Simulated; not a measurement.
# Relaxation around As on the Al site in Al₂O₃

As on the Al site in Al₂O₃, a crystal with space group R3̄c: neutral, in a supercell of 80 atoms. The atoms were relaxed with PBEsol.

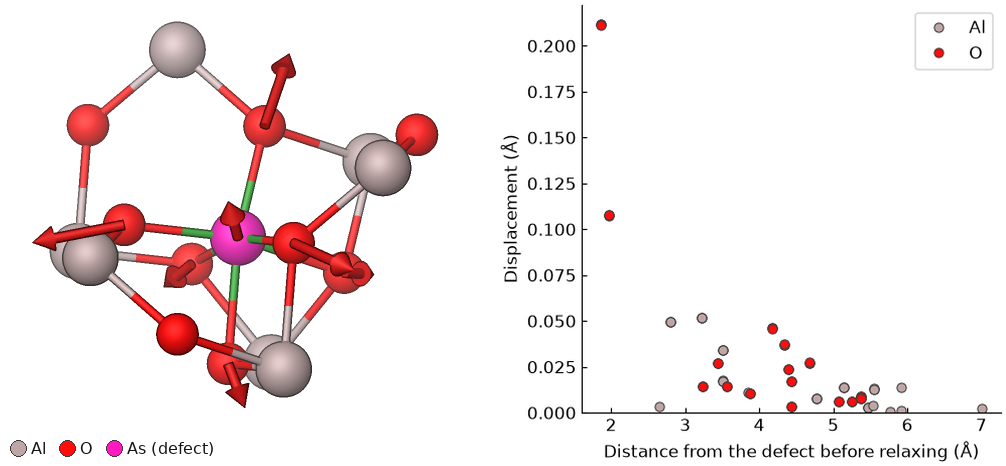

Left: the surroundings of the defect before relaxing, with arrows 7 times as long as the displacements. Right: how far each other atom moves.

The nearest neighbours of the As atom are six O. Their distance from it grows from 1.92 to 2.08 Å on average. As itself leaves the site's centre by 0.11 Å. The largest displacement of another atom is 0.21 Å; beyond 4.8 Å, half the shortest distance between a defect and its periodic image, no atom moves by more than 0.02 Å.

Measured cost: 48 s on 4 threads of Arm Neoverse V1, shared host (relaxation of atoms, PBEsol, Al31AsO48, 80 atoms, k-mesh 1×1×1, cutoff 420 eV).
